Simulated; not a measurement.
# Foreign atoms in MgO: formation energies and levels

Foreign atoms in MgO (Fm3̄m): Ga on a Mg site (Ga_Mg); Cs on a Mg site (Cs_Mg); Sn on a Mg site (Sn_Mg); Au on a Mg site (Au_Mg); Tl on a Mg site (Tl_Mg); Cu on a Mg site (Cu_Mg). All were run with r²SCAN. Each line is the lowest formation energy of one defect, its slope the charge, its dots the transition levels. Chemical potentials are those of the pure elements.

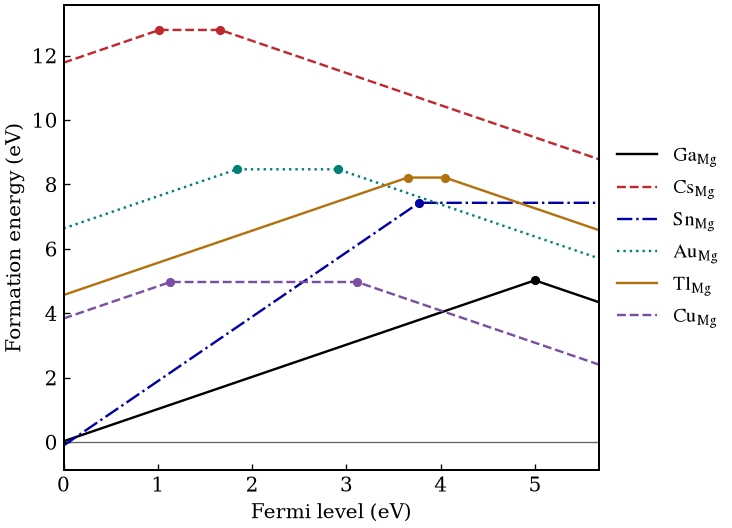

Ga_Mg, Cs_Mg, Au_Mg, Tl_Mg and Cu_Mg can act either way, depending on the Fermi level.

```
defect  charge states  transition levels above the valence edge (eV)
 Ga_Mg       +1 to −1                                  +1/−1 at 5.00
 Cs_Mg       +1 to −1                  +1/0 at 1.02 and 0/−1 at 1.66
 Sn_Mg        +2 to 0                                   +2/0 at 3.77
 Au_Mg       +1 to −1                  +1/0 at 1.84 and 0/−1 at 2.91
 Tl_Mg       +1 to −1                  +1/0 at 3.65 and 0/−1 at 4.04
 Cu_Mg       +1 to −1                  +1/0 at 1.13 and 0/−1 at 3.11
```

Charged states carry finite-size corrections of up to 1.79 eV. The gap is 5.68 eV in r²SCAN, as a rule still less than the measured one. Compounds of the foreign elements can set lower chemical potentials, which raises each defect's energy by an amount of its own and leaves its levels alone; so compare slopes and levels rather than heights.

Values given without a source come from calculations.

Wall times in the study that this comes from, which may hold more runs than are used here, on shared hosts:

| run | level | formula | atoms | charge | k-mesh | cutoff | hardware | runs | wall time |
| --- | --- | --- | --- | --- | --- | --- | --- | --- | --- |
| relaxation of atoms | r2SCAN | Mg26GaO27 | 54 | -1 to +1 | 1×1×1 | 500 eV | 4 threads of Arm Neoverse N1 | 2 | 100 s to 1.8 min each |
| relaxation of atoms | r2SCAN, spin-polarised | Mg26GaO27 | 54 | 0 | 1×1×1 | 500 eV | 4 threads of Arm Neoverse N1 | 1 | 3.5 min |
| SCF and bands | r2SCAN | MgO | 2 | 0 | 3×3×3 to 6×6×6 | 500 eV | 4 threads of Arm Neoverse N1 | 2 | 1.3 to 1.6 s each |
| SCF, from a saved state | r2SCAN | Mg26GaO27 | 54 | -1 to +1 | 2×2×2 | 500 eV | 4 threads of Arm Neoverse N1 | 2 | 1.8 min each |
| SCF, from a saved state | r2SCAN, spin-polarised | Mg26GaO27 | 54 | 0 | 2×2×2 | 500 eV | 4 threads of Arm Neoverse N1 | 2 | 4.2 to 4.5 min each |
| SCF and fields at the nuclei, from a saved state | r2SCAN, spin-polarised | Mg26GaO27 | 54 | 0 | 2×2×2 | 500 eV | 4 threads of Arm Neoverse N1 | 1 | 4.6 min |
| place-levels (post-processing) | r2SCAN | Mg26GaO27 | 54 | 0 | – | – | 4 threads of Arm Neoverse N1 | 1 | 0.51 s |
| relaxation of atoms | r2SCAN | CsMg26O27; Mg26CuO27 | 54 | -1 to +1 | 1×1×1 | 500 eV | 4 threads of Arm Neoverse V2 | 4 | 73 s to 5.6 min each |
| relaxation of atoms | r2SCAN, spin-polarised | CsMg26O27; Mg26CuO27 | 54 | 0 to +1 | 1×1×1 | 500 eV | 4 threads of Arm Neoverse V2 | 4 | 1.7 to 6.7 min each |
| SCF and bands | r2SCAN | MgO | 2 | 0 | 3×3×3 to 6×6×6 | 500 eV | 4 threads of Arm Neoverse V2 | 4 | 0.74 to 0.86 s each |
| SCF, from a saved state | r2SCAN | CsMg26O27; Mg26CuO27 | 54 | -1 to +1 | 2×2×2 | 500 eV | 4 threads of Arm Neoverse V2 | 4 | 50 to 79 s each |
| SCF, from a saved state | r2SCAN, spin-polarised | CsMg26O27; Mg26CuO27 | 54 | 0 | 2×2×2 | 500 eV | 4 threads of Arm Neoverse V2 | 6 | 2.2 to 10 min each |
| SCF and fields at the nuclei, from a saved state | r2SCAN, spin-polarised | CsMg26O27; Mg26CuO27 | 54 | 0 to +1 | 2×2×2 | 500 eV | 4 threads of Arm Neoverse V2 | 4 | 1.8 to 2.5 min each |
| place-levels (post-processing) | r2SCAN | CsMg26O27; Mg26CuO27 | 54 | 0 | – | – | 4 threads of Arm Neoverse V2 | 2 | 0.36 to 0.37 s each |
| relaxation of atoms | r2SCAN, spin-polarised | Mg26SnO27; Mg26AuO27; Mg26TlO27 | 54 | -1 to +1 | 1×1×1 | 500 eV | 4 threads of Arm Neoverse V1 | 6 | 2 to 5.8 min each |
| relaxation of atoms | r2SCAN | Mg26SnO27; Mg26AuO27; Mg26TlO27 | 54 | -1 to +2 | 1×1×1 | 500 eV | 4 threads of Arm Neoverse V1 | 6 | 66 s to 3.7 min each |
| SCF and bands | r2SCAN | MgO | 2 | 0 | 3×3×3 to 6×6×6 | 500 eV | 4 threads of Arm Neoverse V1 | 6 | 0.91 to 1.1 s each |
| SCF and fields at the nuclei, from a saved state | r2SCAN, spin-polarised | Mg26SnO27; Mg26AuO27; Mg26TlO27 | 54 | -1 to +1 | 2×2×2 | 500 eV | 4 threads of Arm Neoverse V1 | 6 | 2.4 to 3.3 min each |
| SCF, from a saved state | r2SCAN | Mg26SnO27; Mg26AuO27; Mg26TlO27 | 54 | -1 to +2 | 2×2×2 | 500 eV | 4 threads of Arm Neoverse V1 | 9 | 62 to 71 s each |
| place-levels (post-processing) | r2SCAN | Mg26SnO27; Mg26AuO27; Mg26TlO27 | 54 | 0 | – | – | 4 threads of Arm Neoverse V1 | 3 | 0.46 to 0.51 s each |
| SCF, from a saved state | r2SCAN, spin-polarised | Mg26AuO27; Mg26TlO27 | 54 | 0 | 2×2×2 | 500 eV | 4 threads of Arm Neoverse V1 | 6 | 2.6 to 27 min each |

Each time is that of one step. Some steps read the files of earlier runs, which need not all be listed here.
